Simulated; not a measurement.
Geometry relaxation of C$_{2}$H$_{3}$NSi

- system: C$_{2}$H$_{3}$NSi
- method: RKS PBE-D4/def2-SVP

Figures and captions count atoms from 1; the log counts them from 0 in places.

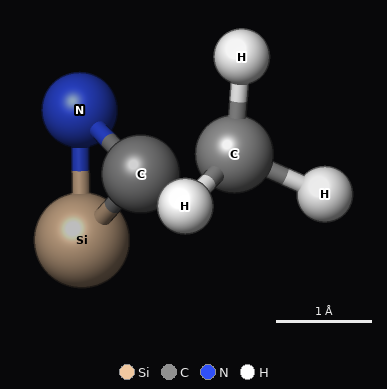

The structure as given in the input (ball-and-stick view, seen at a tilt).

### Summary

| quantity | value |
| --- | --- |
| outcome | converged |
| total energy | −11475.0111 eV |
| mean-field energy | −11474.8672 eV |
| dispersion energy | −0.1439 eV |
| SCF solution under orbital rotations | stable |
| largest force (length of the vector) at the end | 0.009 eV/Å |
| dipole moment | 2.05 D |
| hardware | 2 threads of Arm Neoverse V1, 95 GiB of memory available, shared host |
| wall time | 12 s (CPU time 22 s) |
| peak memory | 0.13 GiB |

### Input file
```yaml
crystal:
  periodic: [false, false, false]
  atoms:
    - {symbol: Si, position_ang: [-1.887548, -0.679690, -1.115710]}
    - {symbol: C, position_ang: [-0.845488, -0.269738, -0.256243]}
    - {symbol: C, position_ang: [0.875303, 0.272289, 0.215655]}
    - {symbol: N, position_ang: [-2.022892, -0.523827, 0.244649]}
    - {symbol: H, position_ang: [1.521931, -0.508769, -0.093248]}
    - {symbol: H, position_ang: [0.941097, 0.439062, 1.260384]}
    - {symbol: H, position_ang: [1.060917, 1.161493, -0.330663]}
basis:
  gaussian: {orbitals: def2-SVP}
hamiltonian: {xc: pbe, dispersion: d4}
relax: {f_tol: 0.03, max_steps: 250}
```

Launch command:
```bash
dft run in.yaml --threads 2 --pin off --events-out ev --progress --plain --max-ram 4352MiB
```

### The program's output
```
Functional definition: PBE
  name "PBE"
  cite "Perdew, Burke & Ernzerhof, Phys. Rev. Lett. 77, 3865 (1996) doi:10.1103/PhysRevLett.77.3865"
  parent pbe
  parameter kappa = 0.804
  parameter beta = 0.06672455060314922
  exchange = pbe_x(kappa = kappa, mu = beta*pi^2/3)
  correlation = pbe_c(beta = beta)
858 factors; their error is unknown
mean field evaluation 1: about -11427.5102 eV, gradient 1.0e2 eV
mean field evaluation 2: about -11188.8824 eV, gradient 2.5e2 eV
mean field evaluation 4: about -11461.2182 eV, gradient 4.5e1 eV
mean field evaluation 8: about -11466.1316 eV, gradient 4.2e-1 eV
mean field evaluation 16: about -11466.0686 eV, gradient 1.6e-4 eV
mean field -11466.06859191 eV, -421.3702487722 hartree, gradient 3.9e-5 eV, S^2 0.000000; 0 other end points of the search recorded, 0 dependent functions left out
the calculation of the forces begins
reference -11466.06862434 eV, -421.3702499639 hartree; 18, 18 occupied and 57, 57 virtual orbitals, 858 factors
relax step   1: F+E_penalty+E_count = -11466.21208495 eV  Δ(F+E_penalty+E_count) = +0.000e0 eV  max|allowed force component| = 4.012e1 eV/Å  Δτ_max = 0.0000 Å  (28 SCF iters, accepted)
these checks for a lower state are left out or cut short: starts, cluster_reference, orbital_swaps, neighbouring_geometries, increment
858 factors; their error is unknown
mean field -11472.11148932 eV, -421.5923211559 hartree, gradient 1.5e-5 eV, S^2 0.000000; 0 other end points of the search recorded, 0 dependent functions left out
the calculation of the forces begins
reference -11472.11152112 eV, -421.5923223248 hartree; 18, 18 occupied and 57, 57 virtual orbitals, 858 factors
relax step   2: F+E_penalty+E_count = -11472.25718723 eV  Δ(F+E_penalty+E_count) = -6.045e0 eV  max|allowed force component| = 1.665e1 eV/Å  Δτ_max = 0.1995 Å  (34 SCF iters, accepted)
these checks for a lower state are left out or cut short: starts, cluster_reference, orbital_swaps, neighbouring_geometries, increment
858 factors; their error is unknown
mean field evaluation 32: about -11474.4433 eV, gradient 1.5e-3 eV
mean field -11474.44327507 eV, -421.6780127017 hartree, gradient 1.9e-5 eV, S^2 0.000000; 0 other end points of the search recorded, 0 dependent functions left out
the calculation of the forces begins
reference -11474.44330591 eV, -421.6780138351 hartree; 18, 18 occupied and 57, 57 virtual orbitals, 858 factors
relax step   3: F+E_penalty+E_count = -11474.59002572 eV  Δ(F+E_penalty+E_count) = -2.333e0 eV  max|allowed force component| = 4.147e0 eV/Å  Δτ_max = 0.1948 Å  (35 SCF iters, accepted)
these checks for a lower state are left out or cut short: starts, cluster_reference, orbital_swaps, neighbouring_geometries, increment
858 factors; their error is unknown
mean field -11474.63797321 eV, -421.6851677265 hartree, gradient 1.8e-5 eV, S^2 0.000000; 0 other end points of the search recorded, 0 dependent functions left out
the calculation of the forces begins
reference -11474.63800427 eV, -421.6851688680 hartree; 18, 18 occupied and 57, 57 virtual orbitals, 858 factors
relax step   4: F+E_penalty+E_count = -11474.78250833 eV  Δ(F+E_penalty+E_count) = -1.925e-1 eV  max|allowed force component| = 3.262e0 eV/Å  Δτ_max = 0.2000 Å  (36 SCF iters, accepted)
these checks for a lower state are left out or cut short: starts, cluster_reference, orbital_swaps, neighbouring_geometries, increment
858 factors; their error is unknown
mean field -11474.84603031 eV, -421.6928136838 hartree, gradient 2.4e-5 eV, S^2 0.000000; 0 other end points of the search recorded, 0 dependent functions left out
the calculation of the forces begins
reference -11474.84606131 eV, -421.6928148232 hartree; 18, 18 occupied and 57, 57 virtual orbitals, 858 factors
relax step   5: F+E_penalty+E_count = -11474.98919382 eV  Δ(F+E_penalty+E_count) = -2.067e-1 eV  max|allowed force component| = 7.830e-1 eV/Å  Δτ_max = 0.1375 Å  (36 SCF iters, accepted)
these checks for a lower state are left out or cut short: starts, cluster_reference, orbital_swaps, neighbouring_geometries, increment
858 factors; their error is unknown
mean field -11474.86556472 eV, -421.6935315602 hartree, gradient 2.6e-5 eV, S^2 0.000000; 0 other end points of the search recorded, 0 dependent functions left out
the calculation of the forces begins
reference -11474.86559558 eV, -421.6935326945 hartree; 18, 18 occupied and 57, 57 virtual orbitals, 858 factors
relax step   6: F+E_penalty+E_count = -11475.00957021 eV  Δ(F+E_penalty+E_count) = -2.038e-2 eV  max|allowed force component| = 1.387e-1 eV/Å  Δτ_max = 0.0509 Å  (30 SCF iters, accepted)
these checks for a lower state are left out or cut short: starts, cluster_reference, orbital_swaps, neighbouring_geometries, increment
858 factors; their error is unknown
mean field evaluation 64: about -11474.8669 eV, gradient 2.4e-5 eV
mean field -11474.86689474 eV, -421.6935804376 hartree, gradient 2.4e-5 eV, S^2 0.000000; 0 other end points of the search recorded, 0 dependent functions left out
the calculation of the forces begins
reference -11474.86692565 eV, -421.6935815733 hartree; 18, 18 occupied and 57, 57 virtual orbitals, 858 factors
relax step   7: F+E_penalty+E_count = -11475.01079744 eV  Δ(F+E_penalty+E_count) = -1.227e-3 eV  max|allowed force component| = 7.474e-2 eV/Å  Δτ_max = 0.0098 Å  (32 SCF iters, accepted)
these checks for a lower state are left out or cut short: starts, cluster_reference, orbital_swaps, neighbouring_geometries, increment
858 factors; their error is unknown
mean field -11474.86708821 eV, -421.6935875475 hartree, gradient 2.4e-5 eV, S^2 0.000000; 0 other end points of the search recorded, 0 dependent functions left out
the calculation of the forces begins
reference -11474.86711911 eV, -421.6935886831 hartree; 18, 18 occupied and 57, 57 virtual orbitals, 858 factors
relax step   8: F+E_penalty+E_count = -11475.01098858 eV  Δ(F+E_penalty+E_count) = -1.911e-4 eV  max|allowed force component| = 3.313e-2 eV/Å  Δτ_max = 0.0048 Å  (31 SCF iters, accepted)
these checks for a lower state are left out or cut short: starts, cluster_reference, orbital_swaps, neighbouring_geometries, increment
858 factors; their error is unknown
mean field -11474.86714052 eV, -421.6935894698 hartree, gradient 1.8e-5 eV, S^2 0.000000; 0 other end points of the search recorded, 0 dependent functions left out
the calculation of the forces begins
reference -11474.86717142 eV, -421.6935906054 hartree; 18, 18 occupied and 57, 57 virtual orbitals, 858 factors
relax step   9: F+E_penalty+E_count = -11475.01102250 eV  Δ(F+E_penalty+E_count) = -3.392e-5 eV  max|allowed force component| = 8.074e-3 eV/Å  Δτ_max = 0.0019 Å  (23 SCF iters, accepted)
858 factors; their error is unknown
mean field evaluation 96: about -11474.8671 eV, gradient 1.1e-4 eV
```

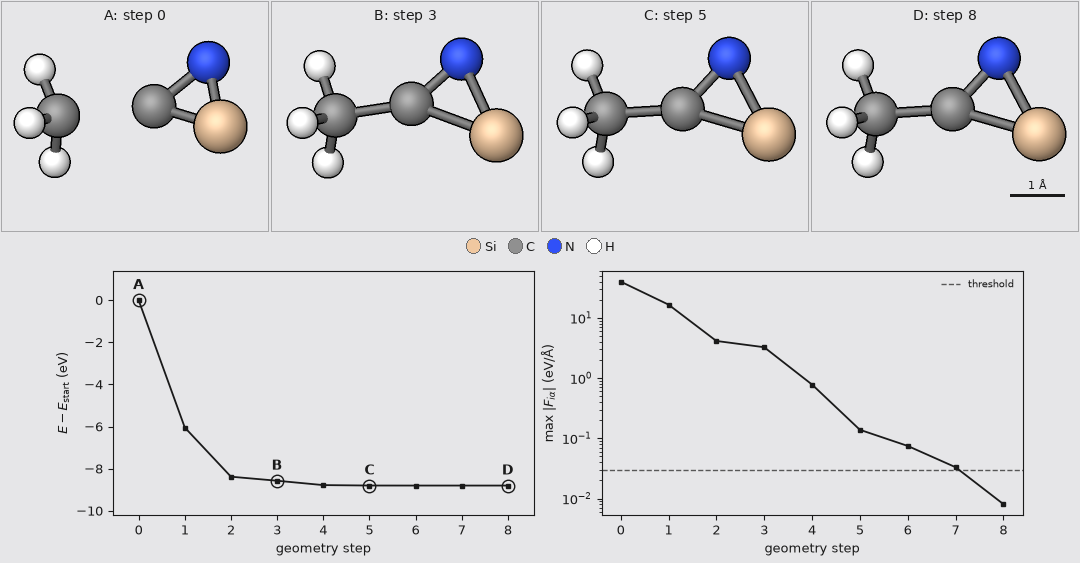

Frames of the relaxation (ball-and-stick view, seen at an oblique angle) above the curves, on which the letters mark them (the first geometry is step 0 here and step 1 in the log).

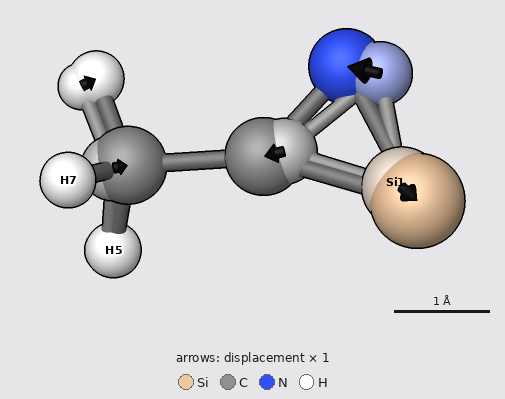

Start (faint) and end (solid) with the displacements as black arrows, at true length (ball-and-stick view, seen at an oblique angle). The two geometries are laid on each other by the best rigid fit. The largest move after the best rigid fit is that of N4, 0.40 Å. Largest moves by element: N 0.40 Å, Si 0.25 Å, C 0.23 Å, H 0.17 Å. Among the contacts that change: Si1–N4 1.376 → 1.845 Å, Si1–C2 1.412 → 1.834 Å, C2–C3 1.865 → 1.487 Å, C3–H5 1.060 → 1.110 Å. Among the angles that change: C2–Si1–N4 55.8° → 41.4°, Si1–C2–N4 60.7° → 69.8°, Si1–N4–C2 63.5° → 68.8°. After 8 geometry steps the energy has fallen by 8.799 eV. The largest force component goes from 40 to 0.0081 eV/Å. (Atoms are counted from 1 in the order of the input.)

```
mean field -11474.86714052 eV, -421.6935894698 hartree, gradient 1.7e-5 eV, S^2 0.000000; 1 other end points of the search recorded, 0 dependent functions left out
the calculation of the forces begins
reference -11474.86717142 eV, -421.6935906054 hartree; 18, 18 occupied and 57, 57 virtual orbitals, 858 factors
Total energy: -11475.01105340 eV, -421.6988781708 hartree
Atom 0 at    -2.009176    -0.738883    -1.318861 Å, force    -0.000184    -0.000411    -0.000712 eV/Å
Atom 1 at    -0.631347    -0.206741    -0.231707 Å, force    -0.002142    -0.001153    -0.002995 eV/Å
Atom 2 at     0.727554     0.227961     0.186318 Å, force     0.008074     0.001901     0.001996 eV/Å
Atom 3 at    -1.707918    -0.409216     0.471722 Å, force    -0.001391     0.000413     0.001981 eV/Å
Atom 4 at     1.473795    -0.538015    -0.110223 Å, force    -0.002489     0.001843     0.000585 eV/Å
Atom 5 at     0.782252     0.399947     1.281422 Å, force    -0.000387    -0.000558    -0.002216 eV/Å
Atom 6 at     1.008160     1.155767    -0.353848 Å, force    -0.001480    -0.002034     0.001359 eV/Å
Dipole moment:     0.376481     0.078589    -0.185229 e Å
```

### Trajectory as extended XYZ (Å, eV, eV/Å), 9 frames, from step=1 to step=9
```
7
Properties=species:S:1:pos:R:3:forces:R:3 step=1 energy=-11466.21208
Si   -1.8875   -0.6797   -1.1157  -15.2346  -9.9080 -40.1239
C    -0.8455   -0.2697   -0.2562   18.8173   7.3676  15.2819
C     0.8753    0.2723    0.2157   -4.8188  -1.3835  -0.3806
N    -2.0229   -0.5238    0.2446    0.3296   3.6687  25.1846
H     1.5219   -0.5088   -0.0932    0.8311  -1.3347  -0.6150
H     0.9411    0.4391    1.2604   -0.0122   0.2310   1.6512
H     1.0609    1.1615   -0.3307    0.0877   1.3589  -0.9983
7
Properties=species:S:1:pos:R:3:forces:R:3 step=2 energy=-11472.25719
Si   -1.8850   -0.6873   -1.1742   -8.4184  -4.6895 -16.6469
C    -0.6965   -0.2322   -0.2813    8.7683   3.5108   7.6719
C     0.7853    0.2475    0.2157   -3.3296  -1.0389  -0.8469
N    -1.8574   -0.4647    0.3391    2.3442   2.0327   9.7523
H     1.4519   -0.5549   -0.1105    0.4533  -0.2101  -0.1650
H     0.8663    0.4226    1.2902   -0.1141   0.0365   0.4806
H     0.9787    1.1598   -0.3542    0.2964   0.3585  -0.2461
7
Properties=species:S:1:pos:R:3:forces:R:3 step=3 energy=-11474.59003
Si   -1.9712   -0.7170   -1.2164   -2.4431  -1.2635  -4.1471
C    -0.5904   -0.2071   -0.3101   -0.6806   0.1086   2.0875
C     0.6816    0.2142    0.1828    2.2291   0.6517   0.2550
N    -1.6927   -0.4069    0.4258    1.2881   0.6343   1.9619
H     1.4564   -0.5417   -0.0986   -0.0674   0.1987  -0.0336
H     0.7713    0.3951    1.2810   -0.3704  -0.1234  -0.1476
H     0.9884    1.1542   -0.3397    0.0443  -0.2064   0.0239
7
Properties=species:S:1:pos:R:3:forces:R:3 step=4 energy=-11474.78251
Si   -1.9587   -0.7197   -1.3247    0.2131  -0.0182  -0.5845
C    -0.6400   -0.1944   -0.1168    1.1917  -0.1333  -3.2618
C     0.7451    0.2276    0.1629   -0.4855   0.0300   1.0126
N    -1.7429   -0.4258    0.4469   -1.4532  -0.0626   2.5478
H     1.4786   -0.5483   -0.1208   -0.0478  -0.0977  -0.0841
H     0.7607    0.3923    1.2499    0.6415   0.2421   0.4683
H     1.0005    1.1592   -0.3726   -0.0598   0.0397  -0.0982
7
Properties=species:S:1:pos:R:3:forces:R:3 step=5 energy=-11474.98919
Si   -2.0488   -0.7471   -1.3068    0.3137   0.0519  -0.2319
C    -0.6231   -0.2088   -0.2525   -0.7830  -0.1838   0.1688
C     0.7254    0.2280    0.1928    0.2423   0.0649  -0.0302
N    -1.7170   -0.4152    0.4469    0.5272   0.1747   0.2181
H     1.4845   -0.5292   -0.1012   -0.0642  -0.0002  -0.0093
H     0.8023    0.4073    1.2899   -0.1784  -0.0675  -0.1121
H     1.0200    1.1558   -0.3443   -0.0577  -0.0400  -0.0033
7
Properties=species:S:1:pos:R:3:forces:R:3 step=6 energy=-11475.00957
Si   -2.0020   -0.7364   -1.3238   -0.0281  -0.0065   0.0214
C    -0.6307   -0.2070   -0.2303   -0.1181  -0.0112   0.1387
C     0.7233    0.2273    0.1916    0.1259   0.0334  -0.0410
N    -1.7102   -0.4106    0.4713    0.0301  -0.0051  -0.1001
H     1.4656   -0.5386   -0.1128    0.0349  -0.0100   0.0062
H     0.7971    0.4054    1.2854   -0.0696  -0.0253  -0.0273
H     1.0002    1.1508   -0.3567    0.0248   0.0247   0.0019
7
Properties=species:S:1:pos:R:3:forces:R:3 step=7 energy=-11475.01080
Si   -2.0042   -0.7372   -1.3219   -0.0090  -0.0026   0.0058
C    -0.6324   -0.2066   -0.2270   -0.0716  -0.0175   0.0066
C     0.7268    0.2279    0.1875    0.0227   0.0094   0.0211
N    -1.7130   -0.4113    0.4718    0.0747   0.0166  -0.0327
H     1.4716   -0.5385   -0.1118   -0.0042   0.0007   0.0034
H     0.7884    0.4022    1.2822   -0.0088  -0.0039  -0.0094
H     1.0061    1.1543   -0.3560   -0.0039  -0.0027   0.0052
7
Properties=species:S:1:pos:R:3:forces:R:3 step=8 energy=-11475.01099
Si   -2.0076   -0.7382   -1.3196   -0.0045  -0.0023  -0.0041
C    -0.6315   -0.2066   -0.2302   -0.0281  -0.0087  -0.0097
C     0.7270    0.2279    0.1865    0.0331   0.0102   0.0129
N    -1.7092   -0.4100    0.4717    0.0148   0.0047   0.0013
H     1.4731   -0.5384   -0.1105   -0.0079   0.0065   0.0016
H     0.7839    0.4006    1.2816   -0.0035  -0.0019  -0.0065
H     1.0075    1.1555   -0.3546   -0.0040  -0.0086   0.0044
7
Properties=species:S:1:pos:R:3:forces:R:3 step=9 energy=-11475.01102
Si   -2.0092   -0.7389   -1.3189   -0.0002  -0.0004  -0.0007
C    -0.6313   -0.2067   -0.2317   -0.0021  -0.0012  -0.0030
C     0.7276    0.2280    0.1863    0.0081   0.0019   0.0020
N    -1.7079   -0.4092    0.4717   -0.0014   0.0004   0.0020
H     1.4738   -0.5380   -0.1102   -0.0025   0.0018   0.0006
H     0.7823    0.3999    1.2814   -0.0004  -0.0006  -0.0022
H     1.0082    1.1558   -0.3538   -0.0015  -0.0020   0.0014
```

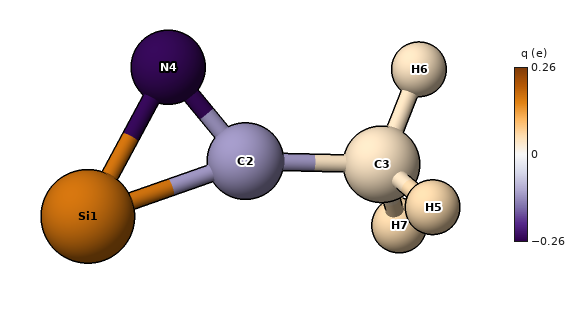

Mulliken charges, as the colour of each atom (ball-and-stick view, seen at a tilt; atoms are numbered from 1 in the order of the input). By element: Si +0.17, C −0.12 to +0.04, N −0.25 and H +0.04 to +0.06 e.
